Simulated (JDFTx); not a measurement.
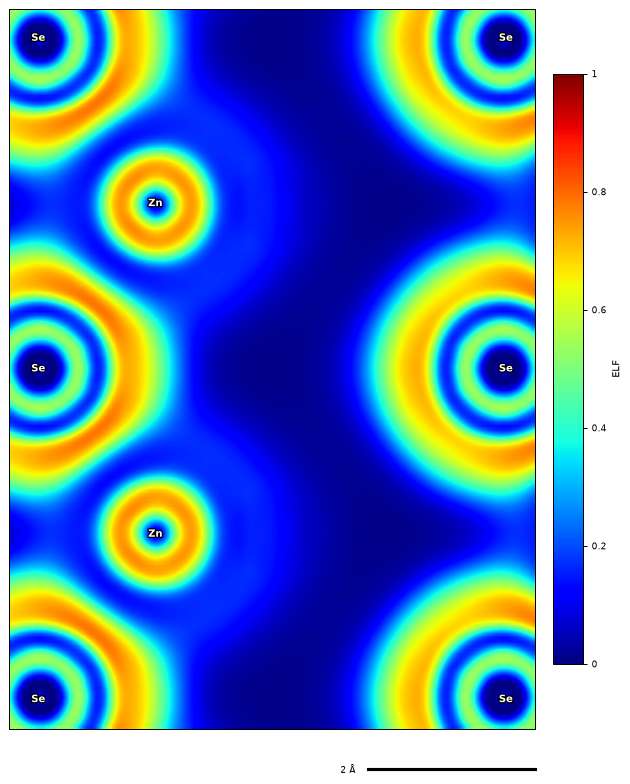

*ZnSe. ELF on the (101) plane of the conventional cell.*

Space group F-43m.

These are results of JDFTx, Kohn-Sham DFT of a periodic cell, LDA, PseudoDojo-SR-LDA-0.4.1-standard, not measurements.

In a pseudopotential calculation such maps are meaningful between the atoms, not at the nuclei.

Read the bonding off the picture.

Answer. Atoms in the plane: Se and Zn. Zn–Se (2.42 Å): the ELF is about 0.60 at the midpoint. The features right at Zn lie inside the core regions, where the map follows smoothed inner orbitals and isn't to be read closely.

Metal or insulator at this level of theory?

Answer. It is gapped, with a Kohn–Sham gap of 1.2 eV on the k-point mesh, an upper bound to the gap of this method.

Cost: the LDA equation of state behind this (2 atoms in its input) took 2.9 min on one thread of Arm Neoverse V1. Command: `jdftx -c 1 -i ZnSe.in -o ZnSe.out`. The host was shared with other jobs, which can slow a run.
